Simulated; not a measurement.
**C3H11InSi: a spread of methods and bases**

Aim: run C3H11InSi under a spread of inputs, and see what each costs and gives.

Computed with an electronic-structure code, Gaussian basis. Level: the settings change from run to run.

## (1) The geometry

An earlier PBE0-D4 in a triple-zeta def2 set relaxation fixed the geometry. In takes a core potential in def2 sets; no spin-orbit term is included.

SMILES `C[Si](C)(C)[InH2]`, 16 atoms, charge 0, spin multiplicity 1.

Atoms are counted from 1 here; the program's logs count them from 0.

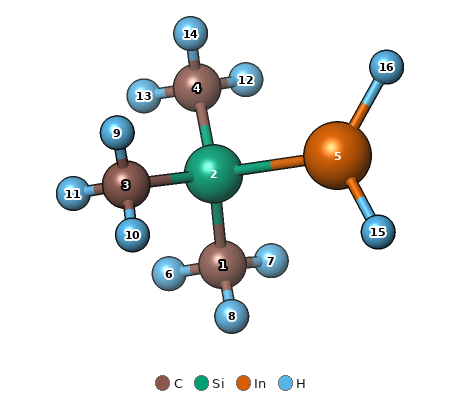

The geometry (carbon brown, silicon teal, indium orange, hydrogen blue); atoms are numbered from 1 in the order of the file.

Coordinates:

```mol
C3H11InSi
  3D, bonds by distance, orders not assigned

 16 15  0  0  0  0  0  0  0  0999 V2000
   -0.4880    0.6404   -1.7151 C   0  0
    0.0113   -0.0274   -0.0271 Si  0  0
    1.7636    0.5529    0.3521 C   0  0
   -0.0024   -1.9073   -0.0872 C   0  0
   -1.5877    0.8720    1.7976 In  0  0
    0.2128    0.2927   -2.4812 H   0  0
   -1.4876    0.3043   -2.0019 H   0  0
   -0.4858    1.7329   -1.7275 H   0  0
    2.1170    0.1711    1.3131 H   0  0
    1.8283    1.6435    0.3783 H   0  0
    2.4512    0.1950   -0.4212 H   0  0
   -0.9970   -2.2920   -0.3261 H   0  0
    0.6909   -2.2707   -0.8525 H   0  0
    0.2978   -2.3375    0.8713 H   0  0
   -2.0287    2.5529    1.8911 H   0  0
   -2.2957   -0.1228    3.0361 H   0  0
  1  2  8  0
  2  3  8  0
  2  4  8  0
  2  5  8  0
  1  6  8  0
  1  7  8  0
  1  8  8  0
  3  9  8  0
  3 10  8  0
  3 11  8  0
  4 12  8  0
  4 13  8  0
  4 14  8  0
  5 15  8  0
  5 16  8  0
M  END
```

## (2) wB97X-V/def2-mTZVP

Input file in.yaml:

```yaml
crystal:
  periodic: [false, false, false]
  atoms:
    - {symbol: C, position_ang: [-0.487970, 0.640390, -1.715106]}
    - {symbol: Si, position_ang: [0.011268, -0.027399, -0.027095]}
    - {symbol: C, position_ang: [1.763595, 0.552949, 0.352080]}
    - {symbol: C, position_ang: [-0.002411, -1.907275, -0.087161]}
    - {symbol: In, position_ang: [-1.587734, 0.872015, 1.797635]}
    - {symbol: H, position_ang: [0.212755, 0.292730, -2.481166]}
    - {symbol: H, position_ang: [-1.487609, 0.304320, -2.001872]}
    - {symbol: H, position_ang: [-0.485761, 1.732950, -1.727465]}
    - {symbol: H, position_ang: [2.117028, 0.171061, 1.313142]}
    - {symbol: H, position_ang: [1.828263, 1.643450, 0.378288]}
    - {symbol: H, position_ang: [2.451221, 0.194956, -0.421174]}
    - {symbol: H, position_ang: [-0.996976, -2.292005, -0.326076]}
    - {symbol: H, position_ang: [0.690896, -2.270723, -0.852511]}
    - {symbol: H, position_ang: [0.297836, -2.337527, 0.871347]}
    - {symbol: H, position_ang: [-2.028677, 2.552945, 1.891055]}
    - {symbol: H, position_ang: [-2.295734, -0.122828, 3.036077]}
basis:
  gaussian: {orbitals: def2-mTZVP}
hamiltonian: {xc: {name: wB97X-V}}
```

Run with:

```sh
> dft run in.yaml --threads 4 --pin off --events-out ev --progress --plain --max-ram 11315MiB
```

Log:

```text
Functional definition: wB97X-V
  name "wB97X-V"
  cite "Mardirossian & Head-Gordon, Phys. Chem. Chem. Phys. 16, 9904 (2014) doi:10.1039/C3CP54374A"
  cite "Becke, J. Chem. Phys. 107, 8554 (1997) doi:10.1063/1.475007"
  cite "Vydrov & Van Voorhis, J. Chem. Phys. 133, 244103 (2010) doi:10.1063/1.3521275"
  parameter omega = 0.3/bohr
  parameter cx = 0.167
  parameter cx1 = 0.603
  parameter cx2 = 1.194
  parameter css0 = 0.556
  parameter css1 = -0.257
  parameter cos0 = 1.219
  parameter cos1 = -1.850
  parameter b = 6.0
  parameter c = 0.01
  exchange = spin_sum(e_x_unif_sr(omega)*poly(b97_u_x, 1 - cx, cx1, cx2)) + cx*exact_x_sr(omega) + exact_x_lr(omega)
  correlation = spin_sum(e_c_pw_same_spin*poly(b97_u_same, css0, css1))
      + integral(e_c_pw_opposite_spin*poly(b97_u_opposite, cos0, cos1)) + vv10(b, c)
1670 factors; their error is unknown
486 factors; integrals over basis functions are off by at most 5.0e-6 eV
mean field evaluation 1: about -16333.5451 eV, gradient 5.6e1 eV
mean field evaluation 2: about -16337.0889 eV, gradient 3.9e1 eV
mean field evaluation 4: about -16340.5671 eV, gradient 8.8e-1 eV
mean field evaluation 8: about -16340.5914 eV, gradient 4.9e-1 eV
mean field evaluation 16: about -16340.5919 eV, gradient 1.9e-5 eV
mean field -16340.59193648 eV, -600.5056776144 hartree, gradient 1.8e-5 eV, S^2 0.000000; 0 other end points of the search recorded, 0 dependent functions left out
reference -16340.59193315 eV, -600.5056774921 hartree; 32, 32 occupied and 116, 116 virtual orbitals, 1670 factors
Total energy: -16340.59193315 eV, -600.5056774921 hartree
```

Run time: 10 s. Hardware: 4 threads of Arm Neoverse V1, shared host.

## (3) wB97X/def2-SVPD

Options: unrestricted orbitals, the search for lower states set to light.

Changes to in.yaml since step 2:

```diff
@@ -20,3 +20,6 @@
 basis:
-  gaussian: {orbitals: def2-mTZVP}
-hamiltonian: {xc: {name: wB97X-V}}
+  gaussian: {orbitals: def2-SVPD}
+magnetization: {spin_polarized: true, initial_magnetization: 0}
+hamiltonian: {xc: {name: wB97X}}
+scf: {lower_state_search: light}
+output: {forces: true}
```

Same command.

Log, cut to the lines that bear on the results:

```text
Functional definition: wB97X
  name "wB97X"
  cite "Chai & Head-Gordon, J. Chem. Phys. 128, 084106 (2008) doi:10.1063/1.2834918"
  cite "Becke, J. Chem. Phys. 107, 8554 (1997) doi:10.1063/1.475007"
[...]
  # The coefficients of nought are those of the uniform gas.
[...]
      + exact_x_lr(omega)
[...]
      + integral(e_c_pw_opposite_spin*poly(b97_u_opposite, 1, cos1, cos2, cos3, cos4))
1814 factors; their error is unknown
771 factors; integrals over basis functions are off by at most 6.5e-6 eV
[...]
mean field -16337.70864302 eV, -600.3997185343 hartree, gradient 5.2e-5 eV, S^2 0.000000; 0 other end points of the search recorded, 0 dependent functions left out
[...]
reference -16337.70859046 eV, -600.3997166027 hartree; 32, 32 occupied and 172, 172 virtual orbitals, 1814 factors
Total energy: -16337.70859046 eV, -600.3997166027 hartree
[...]
Atom 6 at    -1.487609     0.304320    -2.001872 Å, force    -0.229466    -0.066764    -0.085004 eV/Å
Atom 7 at    -0.485761     1.732950    -1.727465 Å, force    -0.003170     0.257231    -0.026138 eV/Å
Atom 8 at     2.117028     0.171061     1.313142 Å, force     0.101436    -0.079380     0.219204 eV/Å
Atom 9 at     1.828263     1.643450     0.378288 Å, force     0.037960     0.253884     0.008127 eV/Å
Atom 10 at     2.451221     0.194956    -0.421174 Å, force     0.156991    -0.065809    -0.155115 eV/Å
Atom 11 at    -0.996976    -2.292005    -0.326076 Å, force    -0.222761    -0.110431    -0.054928 eV/Å
Atom 12 at     0.690896    -2.270723    -0.852511 Å, force     0.144321    -0.088168    -0.158395 eV/Å
Atom 13 at     0.297836    -2.337527     0.871347 Å, force     0.069175    -0.121936     0.215213 eV/Å
Atom 14 at    -2.028677     2.552945     1.891055 Å, force     0.000910     0.018232    -0.005964 eV/Å
Atom 15 at    -2.295734    -0.122828     3.036077 Å, force    -0.002889    -0.016739     0.008986 eV/Å
Dipole moment:     0.208326    -0.122682    -0.240534 e Å
```

Wall time 25 s (4 threads of Arm Neoverse V1, shared host); peak memory 1.3 GiB.

Largest force 0.259 eV/Å, dipole 1.64 D, ⟨S²⟩ 0.000.

## (4) wB97X/def2-TZVPD

Options: unrestricted orbitals, the search for lower states set to off.

Changes to in.yaml since step 3:

```diff
@@ -20,6 +20,6 @@
 basis:
-  gaussian: {orbitals: def2-SVPD}
+  gaussian: {orbitals: def2-TZVPD}
 magnetization: {spin_polarized: true, initial_magnetization: 0}
 hamiltonian: {xc: {name: wB97X}}
-scf: {lower_state_search: light}
+scf: {lower_state_search: off}
 output: {forces: true}
```

Same command.

Log, cut to the lines that bear on the results:

```text
Functional definition: wB97X
  name "wB97X"
  cite "Chai & Head-Gordon, J. Chem. Phys. 128, 084106 (2008) doi:10.1063/1.2834918"
  cite "Becke, J. Chem. Phys. 107, 8554 (1997) doi:10.1063/1.475007"
[...]
  # The coefficients of nought are those of the uniform gas.
[...]
      + exact_x_lr(omega)
[...]
      + integral(e_c_pw_opposite_spin*poly(b97_u_opposite, 1, cos1, cos2, cos3, cos4))
[...]
1845 factors; their error is unknown
730 factors; integrals over basis functions are off by at most 7.2e-6 eV
[...]
mean field -16344.12757120 eV, -600.6356097939 hartree, gradient 8.1e-6 eV, S^2 0.000000; 0 other end points of the search recorded, 0 dependent functions left out
[...]
reference -16344.12750863 eV, -600.6356074946 hartree; 32, 32 occupied and 277, 277 virtual orbitals, 1845 factors
Total energy: -16344.12750863 eV, -600.6356074946 hartree
[...]
Atom 8 at     2.117028     0.171061     1.313142 Å, force    -0.001175     0.011467    -0.022207 eV/Å
Atom 9 at     1.828263     1.643450     0.378288 Å, force     0.006475    -0.023072     0.000329 eV/Å
Atom 10 at     2.451221     0.194956    -0.421174 Å, force    -0.011652     0.018745     0.030362 eV/Å
Atom 11 at    -0.996976    -2.292005    -0.326076 Å, force     0.024744     0.000881     0.004428 eV/Å
Atom 12 at     0.690896    -2.270723    -0.852511 Å, force    -0.023190     0.002869     0.026436 eV/Å
Atom 13 at     0.297836    -2.337527     0.871347 Å, force    -0.006011     0.001493    -0.023587 eV/Å
Atom 14 at    -2.028677     2.552945     1.891055 Å, force     0.011290    -0.040829    -0.003360 eV/Å
Atom 15 at    -2.295734    -0.122828     3.036077 Å, force     0.017228     0.023911    -0.030370 eV/Å
Dipole moment:     0.208444    -0.122539    -0.240620 e Å
Checks for a lower state left out: stability, starts, cluster_reference, orbital_swaps, neighbouring_geometries, increment
```

Wall time 29 s (4 threads of Arm Neoverse V1, shared host); peak memory 1.7 GiB.

Largest force 0.047 eV/Å, dipole 1.64 D, ⟨S²⟩ 0.000.

## (5) SVWN5/def2-TZVPP

Set apart from the defaults: high accuracy, the search for lower states set to full.

Changes to in.yaml since step 4:

```diff
@@ -20,6 +20,6 @@
 basis:
-  gaussian: {orbitals: def2-TZVPD}
-magnetization: {spin_polarized: true, initial_magnetization: 0}
-hamiltonian: {xc: {name: wB97X}}
-scf: {lower_state_search: off}
+  gaussian: {orbitals: def2-TZVPP}
+hamiltonian: {xc: {name: SVWN5}}
+accuracy: high
+scf: {lower_state_search: full}
 output: {forces: true}
```

Launched as before.

Log, cut to the lines that bear on the results:

```text
Functional definition: SVWN5
  name "SVWN5"
  cite "Dirac, Proc. Camb. Phil. Soc. 26, 376 (1930) doi:10.1017/S0305004100016108"
  cite "Slater, Phys. Rev. 81, 385 (1951) doi:10.1103/PhysRev.81.385"
  cite "Vosko, Wilk & Nusair, Can. J. Phys. 58, 1200 (1980) doi:10.1139/p80-159"
[...]
6240 factors; integrals over basis functions are off by at most 6.0e-8 eV
[...]
mean field -16272.21231519 eV, -597.9927728817 hartree, gradient 5.1e-8 eV, S^2 0.000000; 0 other end points of the search recorded, 0 dependent functions left out
[...]
reference -16272.21232137 eV, -597.9927731088 hartree; 32, 32 occupied and 307, 307 virtual orbitals, 6240 factors
Total energy: -16272.21232137 eV, -597.9927731088 hartree
Atom 0 at    -0.487970     0.640390    -1.715106 Å, force     0.105014    -0.159453     0.441482 eV/Å
[...]
Atom 6 at    -1.487609     0.304320    -2.001872 Å, force    -0.236591    -0.084108    -0.056739 eV/Å
Atom 7 at    -0.485761     1.732950    -1.727465 Å, force     0.002678     0.262678     0.012459 eV/Å
Atom 8 at     2.117028     0.171061     1.313142 Å, force     0.073063    -0.095272     0.227879 eV/Å
Atom 9 at     1.828263     1.643450     0.378288 Å, force     0.001872     0.260721     0.004660 eV/Å
Atom 10 at     2.451221     0.194956    -0.421174 Å, force     0.138920    -0.102543    -0.203601 eV/Å
Atom 11 at    -0.996976    -2.292005    -0.326076 Å, force    -0.241076    -0.078218    -0.055410 eV/Å
Atom 12 at     0.690896    -2.270723    -0.852511 Å, force     0.173688    -0.062171    -0.191072 eV/Å
Atom 13 at     0.297836    -2.337527     0.871347 Å, force     0.070564    -0.088499     0.236053 eV/Å
Atom 14 at    -2.028677     2.552945     1.891055 Å, force     0.013298    -0.061185    -0.000585 eV/Å
Atom 15 at    -2.295734    -0.122828     3.036077 Å, force     0.023112     0.039737    -0.043166 eV/Å
Dipole moment:     0.220711    -0.124769    -0.251763 e Å
```

Wall time 47 s (4 threads of Arm Neoverse V1, shared host); peak memory 3.8 GiB.

Largest force 0.483 eV/Å, dipole 1.72 D.

## (6) B2PLYP/def2-TZVPP

This run has unrestricted orbitals.

Changes to in.yaml since step 5:

```diff
@@ -21,5 +21,3 @@
   gaussian: {orbitals: def2-TZVPP}
-hamiltonian: {xc: {name: SVWN5}}
-accuracy: high
-scf: {lower_state_search: full}
-output: {forces: true}
+magnetization: {spin_polarized: true, initial_magnetization: 0}
+hamiltonian: {xc: {name: B2PLYP}}
```

Launched as before.

Log, cut to the lines that bear on the results:

```text
Functional definition: B2PLYP
  name "B2PLYP"
  cite "Grimme, J. Chem. Phys. 124, 034108 (2006) doi:10.1063/1.2148954"
  cite "Becke, Phys. Rev. A 38, 3098 (1988) doi:10.1103/PhysRevA.38.3098"
  cite "Lee, Yang & Parr, Phys. Rev. B 37, 785 (1988) doi:10.1103/PhysRevB.37.785"
[...]
2108 factors; integrals over basis functions are off by at most 1.2e-3 eV
[...]
mean field -16322.94668817 eV, -599.8572266995 hartree, gradient 5.0e-6 eV, S^2 0.000000; 0 other end points of the search recorded, 0 dependent functions left out
12 core orbitals not correlated: weight in the atoms' cores, before any rotation towards them, 1.000 or more for the frozen orbitals, at most 0.000 for the correlated occupied ones
reference -16322.94693036 eV, -599.8572355997 hartree; 20, 20 occupied and 307, 307 virtual orbitals, 2108 factors
second order -31.57393319 eV of doubles, -0.00000000 eV of singles
Total energy: -16331.47189232 eV, -600.1705221734 hartree
```

It took 25 s on 4 threads of Arm Neoverse V1, shared host; peak memory 1.5 GiB.

⟨S²⟩ 0.000.

(Continued in part 2 of 2.)
